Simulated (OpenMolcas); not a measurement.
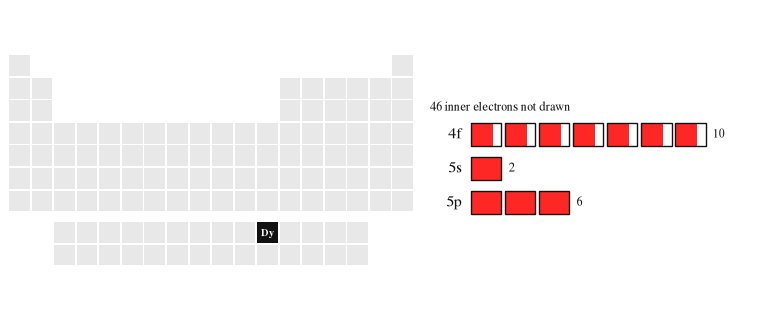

Left, the place of dysprosium in the periodic table; right, the outer shells of the leading configuration of the lowest level: a box for each of the 2l + 1 orbitals, shaded by the share of the shell that is filled, with the electron count at the right.

# Multiconfigurational calculation: Dy²⁺ (part 1 of 2)

System: Dy²⁺, among 4 point charges of −1 e at 2.69 Å, tetrahedron (Td), whose field is part of the energies.
Method: state-averaged CASSCF, active space 10 electrons in the shell 4f, basis ANO-RCC-VDZP, DKH2 scalar Hamiltonian, spin-orbit coupling by RASSI with atomic mean-field integrals (OpenMolcas).

**Input file**
```
&GATEWAY
Coord
1

Dy 0.0 0.0 0.0
Basis=ANO-RCC-VDZP
Group=NoSym
NoMove
AngMom=0.0 0.0 0.0
AMFI
XField
4 Angstrom 0
1.553072 1.553072 1.553072 -1.000000
1.553072 -1.553072 -1.553072 -1.000000
-1.553072 1.553072 -1.553072 -1.000000
-1.553072 -1.553072 1.553072 -1.000000
&SEWARD
&RASSCF
FileOrb=start.orb
Symmetry=1
Spin=5
nActEl=10 0 0
Inactive=27
Ras2=7
CIRoot=35 35 1
SDav=35
CIMx=300
Iter=120 100
PrWF=0.3
OrbListing=Nothing
MaxOrb=0
>>> COPY $Project.JobIph JOB001
&RASSCF
FileOrb=start.orb
Symmetry=1
Spin=3
nActEl=10 0 0
Inactive=27
Ras2=7
CIRoot=162 162 1
SDav=210
CIMx=300
Iter=120 100
PrWF=0.3
OrbListing=Nothing
MaxOrb=0
CIOnly
>>> COPY $Project.JobIph JOB002
&RASSCF
FileOrb=start.orb
Symmetry=1
Spin=1
nActEl=10 0 0
Inactive=27
Ras2=7
CIRoot=162 162 1
SDav=196
CIMx=300
Iter=120 100
PrWF=0.3
OrbListing=Nothing
MaxOrb=0
CIOnly
>>> COPY $Project.JobIph JOB003
&RASSI
NrOfJobIphs=3 32 106 31
1 2 3 4 5 6 7 8 9 10 11 12 13 14 15 16 17 18 19 20 21 22 23 24 25 26 27
28 29 30 31 32
1 2 3 4 5 6 7 8 9 10 11 12 13 14 15 16 17 18 19 20 21 22 23 24 25 26 27
28 29 30 31 32 33 34 35 36 37 38 39 40 41 42 43 44 45 46 47 48 49 50 51
52 53 54 55 56 57 58 59 60 61 62 63 64 65 66 67 68 69 70 71 72 73 74 75
76 77 78 79 80 81 82 83 84 85 86 87 88 89 90 91 92 93 94 95 96 97 98 99
100 101 102 103 104 105 106
1 2 3 4 5 6 7 8 9 10 11 12 13 14 15 16 17 18 19 20 21 22 23 24 25 26 27
28 29 30 31
IphNames
JOB001
JOB002
JOB003
EJob
SpinOrbit
DIPRint=1.0
SOCoupling=1000.0
Subsets=2
Property=9
'ANGMOM' 1 'ANGMOM' 2 'ANGMOM' 3 'MLTPL  1' 1 'MLTPL  1' 2 'MLTPL  1' 3
'AMFI' 1 'AMFI' 2 'AMFI' 3
SOProperty=3
'ANGMOM' 1 'ANGMOM' 2 'ANGMOM' 3
```

The file start.orb holds starting orbitals from an earlier step. A driver script formed the levels outside the program, from RASSI's spin-orbit matrix and the active-space energies, averaged over the components of each term or state.

Run as:
```bash
OMP_NUM_THREADS=1 MOLCAS_MEM=2252 MOLCAS_PROJECT=a pymolcas a.inp > a.log  # once for each step of the input, in one work folder
```

**Log (extracts)**
```
--- SEWARD ---
Basis set label: DY.ANO-RCC...7S6P4D2F1G.

      Electronic valence basis set:
      ------------------
      Associated Effective Charge  66.000000 au
      Associated Actual Charge     66.000000 au
      Nuclear Model: Point charge

      Shell  nPrim  nBasis  Cartesian Spherical Contaminant
         s      25       7        X
         p      22       6        X
         d      15       4                 X
         f      11       2                 X
         g       4       1                 X
                  Relativistic Douglas-Kroll-Hess integrals:
                    - DKH order of Hamiltonian: 2
                    - DKH order of Properties : 0
                  Atomic mean-field integrals
--- RASSCF ---
Wave function specifications:
      -----------------------------

      Number of closed shell electrons          54
      Number of electrons in active shells      10
      Max number of holes in RAS1 space          0
      Max nr of electrons in RAS3 space          0
      Number of inactive orbitals               27
      Number of active orbitals                  7
      Number of secondary orbitals              34
      Spin quantum number                      2.0
      State symmetry                             1
Orbital specifications:
      -----------------------

      Symmetry species                           1
                                                 a
      Frozen orbitals                            0
      Inactive orbitals                         27
      Active orbitals                            7
      RAS1 orbitals                              0
      RAS2 orbitals                              7
      RAS3 orbitals                              0
      Secondary orbitals                        34
      Deleted orbitals                           0
      Number of basis functions                 68
      Number of CSFs                            35
      Number of root(s) required                35
      Iter CI   SX   CI       RASSCF       Energy    max ROT     max BLB   max BLB  Level Ln srch  Step   QN
          iter iter root      energy       change     param      element    value   shift minimum  type update
 Nr of preliminary CI iterations:   1
      Total energies have been shifted. Add               -12000.00 au
        1   1    9    0  -147.25606035    0.00E+00  -2.65E-02   31  56 1 -1.10E-01*  0.37   0.00    SX    NO
        2   1    9    0  -147.25892044   -2.86E-03* -2.66E-02   29  54 1  1.08E-01*  0.19   0.00    SX    NO
        3   1    9    0  -147.25567242    3.25E-03* -2.91E-02   31  56 1 -1.22E-01*  0.39   0.00    SX    NO
        4   1    8    0  -147.25469868    9.74E-04*  3.13E-02   33  58 1  1.26E-01*  0.17   0.00    SX    NO
        5   1    9    0  -147.24974255    4.96E-03*  1.09E-02   31  56 1 -1.41E-01*  0.41   0.47    LS   YES
        6   1    8    0  -147.26988546   -2.01E-02* -1.12E-02   31  56 1 -4.92E-02*  0.33   1.52    SX   YES
        7   1    8    0  -147.27019897   -3.14E-04* -1.08E-02   33  58 1  4.64E-02*  0.24   0.52    SX   YES
        8   1    8    0  -147.27025763   -5.87E-05* -1.05E-02   31  56 1 -4.57E-02*  0.32   0.50    SX   YES
        9   1    8    0  -147.27046896   -2.11E-04*  1.02E-02   33  58 1  4.38E-02*  0.24   0.51    SX   YES
       10   1    8    0  -147.27049127   -2.23E-05* -9.99E-03   31  56 1 -4.34E-02*  0.32   0.50    SX   YES
       11   1    8    0  -147.27065066   -1.59E-04*  9.79E-03   33  58 1  4.19E-02*  0.24   0.51    SX   YES
       12   1    8    0  -147.27065279   -2.13E-06*  9.63E-03   33  58 1 -4.17E-02*  0.32   0.50    SX   YES
       13   1    8    0  -147.27077982   -1.27E-04*  9.49E-03   33  58 1  4.05E-02*  0.25   0.51    SX   YES
       14   1    8    0  -147.27076933    1.05E-05*  6.66E-03   33  58 1 -4.05E-02*  0.32   0.50    SX   YES
       15   1    7    0  -147.27232773   -1.56E-03*  1.92E-03   33  58 1  1.63E-02*  0.27   0.71    QN   YES
       16   1    6    0  -147.27262741   -3.00E-04*  4.57E-05   31  56 1 -1.16E-04*  0.28   0.99    QN   YES
       17   1    5    0  -147.27262744   -3.49E-08*  4.02E-05   31  43 1 -2.87E-05   0.28   1.25    QN   YES
       18   1    5    0  -147.27262745   -6.00E-09  -3.30E-05   31  43 1 -1.44E-05   0.28   1.54    QN   YES
      Convergence after 18 iterations
       19   1    5    0  -147.27262745   -1.96E-09  -3.30E-05   26  38 1  8.36E-06   0.28   1.54    QN   YES
      Natural orbitals and occupation numbers for root  1
      sym 1:   1.434222   1.206467   1.496956   1.496956   1.496956   1.434222   1.434222
      Natural orbitals and occupation numbers for root  2
      sym 1:   1.784562   1.065961   1.640885   1.332233   1.542175   1.196165   1.438018
      Natural orbitals and occupation numbers for root  3
      sym 1:   1.586853   1.191926   1.508464   1.783535   1.105287   1.452380   1.371554
::    RASSCF root number  1 Total energy: -12147.34749468
::    RASSCF root number  2 Total energy: -12147.34746626
::    RASSCF root number  3 Total energy: -12147.34746626
::    RASSCF root number  4 Total energy: -12147.34746626
::    RASSCF root number  5 Total energy: -12147.34743404
::    RASSCF root number  6 Total energy: -12147.34743404
::    RASSCF root number  7 Total energy: -12147.34743404
::    RASSCF root number  8 Total energy: -12147.34731361
::    RASSCF root number  9 Total energy: -12147.34727915
::    RASSCF root number 10 Total energy: -12147.34727915
::    RASSCF root number 11 Total energy: -12147.34727915
::    RASSCF root number 12 Total energy: -12147.34726783
::    RASSCF root number 13 Total energy: -12147.34726783
::    RASSCF root number 14 Total energy: -12147.27280251
::    RASSCF root number 15 Total energy: -12147.27265926
::    RASSCF root number 16 Total energy: -12147.27265926
::    RASSCF root number 17 Total energy: -12147.27265926
::    RASSCF root number 18 Total energy: -12147.27262900
::    RASSCF root number 19 Total energy: -12147.27253832
::    RASSCF root number 20 Total energy: -12147.27253832
::    RASSCF root number 21 Total energy: -12147.27253832
::    RASSCF root number 22 Total energy: -12147.23018950
::    RASSCF root number 23 Total energy: -12147.23004951
::    RASSCF root number 24 Total energy: -12147.23004951
::    RASSCF root number 25 Total energy: -12147.23004951
::    RASSCF root number 26 Total energy: -12147.22994920
::    RASSCF root number 27 Total energy: -12147.22994920
::    RASSCF root number 28 Total energy: -12147.22966208
::    RASSCF root number 29 Total energy: -12147.22966208
::    RASSCF root number 30 Total energy: -12147.22966208
--- RASSCF ---
Wave function specifications:
      -----------------------------

      Number of closed shell electrons          54
      Number of electrons in active shells      10
      Max number of holes in RAS1 space          0
      Max nr of electrons in RAS3 space          0
      Number of inactive orbitals               27
      Number of active orbitals                  7
      Number of secondary orbitals              34
      Spin quantum number                      1.0
      State symmetry                             1
Orbital specifications:
      -----------------------

      Symmetry species                           1
                                                 a
      Frozen orbitals                            0
      Inactive orbitals                         27
      Active orbitals                            7
      RAS1 orbitals                              0
      RAS2 orbitals                              7
      RAS3 orbitals                              0
      Secondary orbitals                        34
      Deleted orbitals                           0
      Number of basis functions                 68
      Number of CSFs                           210
      Number of root(s) required               162
      Iter CI   SX   CI       RASSCF       Energy    max ROT     max BLB   max BLB  Level Ln srch  Step   QN
          iter iter root      energy       change     param      element    value   shift minimum  type update
 Nr of preliminary CI iterations:   1
        1   1    0    0-12147.17143994    0.00E+00   0.00E+00   28  53 1 -9.49E-03*  0.00   0.00    SX    NO
      Natural orbitals and occupation numbers for root  1
      sym 1:   1.402105   1.460421   1.444422   1.444422   1.444422   1.402104   1.402104
      Natural orbitals and occupation numbers for root  2
      sym 1:   1.440464   1.428933   1.443977   1.407852   1.437221   1.405580   1.435973
      Natural orbitals and occupation numbers for root  3
      sym 1:   1.436763   1.444159   1.433647   1.406826   1.440018   1.409691   1.428897
::    RASSCF root number  1 Total energy: -12147.25873123
::    RASSCF root number  2 Total energy: -12147.25872897
::    RASSCF root number  3 Total energy: -12147.25872897
::    RASSCF root number  4 Total energy: -12147.25872897
::    RASSCF root number  5 Total energy: -12147.25872633
::    RASSCF root number  6 Total energy: -12147.25872633
::    RASSCF root number  7 Total energy: -12147.25872633
::    RASSCF root number  8 Total energy: -12147.25872088
::    RASSCF root number  9 Total energy: -12147.25872088
::    RASSCF root number 10 Total energy: -12147.25869579
::    RASSCF root number 11 Total energy: -12147.25869579
::    RASSCF root number 12 Total energy: -12147.25869579
::    RASSCF root number 13 Total energy: -12147.25868716
::    RASSCF root number 14 Total energy: -12147.25868716
::    RASSCF root number 15 Total energy: -12147.25868716
::    RASSCF root number 16 Total energy: -12147.23404895
::    RASSCF root number 17 Total energy: -12147.23404895
::    RASSCF root number 18 Total energy: -12147.23404895
::    RASSCF root number 19 Total energy: -12147.23402948
::    RASSCF root number 20 Total energy: -12147.23402948
::    RASSCF root number 21 Total energy: -12147.23390124
::    RASSCF root number 22 Total energy: -12147.23390124
::    RASSCF root number 23 Total energy: -12147.23390124
::    RASSCF root number 24 Total energy: -12147.23385656
::    RASSCF root number 25 Total energy: -12147.23385656
::    RASSCF root number 26 Total energy: -12147.23385656
::    RASSCF root number 27 Total energy: -12147.22448717
::    RASSCF root number 28 Total energy: -12147.22448717
::    RASSCF root number 29 Total energy: -12147.22448717
::    RASSCF root number 30 Total energy: -12147.22447264
--- RASSCF ---
Wave function specifications:
      -----------------------------

      Number of closed shell electrons          54
      Number of electrons in active shells      10
      Max number of holes in RAS1 space          0
      Max nr of electrons in RAS3 space          0
      Number of inactive orbitals               27
      Number of active orbitals                  7
      Number of secondary orbitals              34
      Spin quantum number                      0.0
      State symmetry                             1
Orbital specifications:
      -----------------------

      Symmetry species                           1
                                                 a
      Frozen orbitals                            0
      Inactive orbitals                         27
      Active orbitals                            7
      RAS1 orbitals                              0
      RAS2 orbitals                              7
      RAS3 orbitals                              0
      Secondary orbitals                        34
      Deleted orbitals                           0
      Number of basis functions                 68
      Number of CSFs                           196
      Number of root(s) required               162
      Iter CI   SX   CI       RASSCF       Energy    max ROT     max BLB   max BLB  Level Ln srch  Step   QN
          iter iter root      energy       change     param      element    value   shift minimum  type update
 Nr of preliminary CI iterations:   1
        1   1    0    0-12147.09630449    0.00E+00   0.00E+00   29  54 1 -1.65E-02*  0.00   0.00    SX    NO
      Natural orbitals and occupation numbers for root  1
      sym 1:   1.461280   1.356904   1.419752   1.419752   1.419752   1.461280   1.461280
      Natural orbitals and occupation numbers for root  2
      sym 1:   1.355271   1.436829   1.274702   1.315335   1.655896   1.400403   1.561564
      Natural orbitals and occupation numbers for root  3
      sym 1:   1.572321   1.403676   1.651512   1.354000   1.204444   1.447708   1.366339
::    RASSCF root number  1 Total energy: -12147.20449808
::    RASSCF root number  2 Total energy: -12147.20449289
::    RASSCF root number  3 Total energy: -12147.20449289
::    RASSCF root number  4 Total energy: -12147.20449289
::    RASSCF root number  5 Total energy: -12147.20448894
::    RASSCF root number  6 Total energy: -12147.20448894
::    RASSCF root number  7 Total energy: -12147.20447659
::    RASSCF root number  8 Total energy: -12147.20447659
::    RASSCF root number  9 Total energy: -12147.20447659
::    RASSCF root number 10 Total energy: -12147.20444122
::    RASSCF root number 11 Total energy: -12147.20444122
::    RASSCF root number 12 Total energy: -12147.20444122
::    RASSCF root number 13 Total energy: -12147.20443653
::    RASSCF root number 14 Total energy: -12147.20443653
::    RASSCF root number 15 Total energy: -12147.20443382
::    RASSCF root number 16 Total energy: -12147.20443382
::    RASSCF root number 17 Total energy: -12147.20443382
::    RASSCF root number 18 Total energy: -12147.18837894
::    RASSCF root number 19 Total energy: -12147.18837894
::    RASSCF root number 20 Total energy: -12147.18815429
::    RASSCF root number 21 Total energy: -12147.18815429
::    RASSCF root number 22 Total energy: -12147.18815429
::    RASSCF root number 23 Total energy: -12147.17602146
::    RASSCF root number 24 Total energy: -12147.17602146
::    RASSCF root number 25 Total energy: -12147.17602146
::    RASSCF root number 26 Total energy: -12147.17575253
::    RASSCF root number 27 Total energy: -12147.17575253
::    RASSCF root number 28 Total energy: -12147.17567087
::    RASSCF root number 29 Total energy: -12147.17567087
::    RASSCF root number 30 Total energy: -12147.17567087
```

(Continued in part 2.) Outcome of the run: converged.

The OpenMolcas run behind this needed 79 s (wall time) on one thread of Intel Xeon 6975P-C (Granite Rapids). The host was shared, so the time is rough.
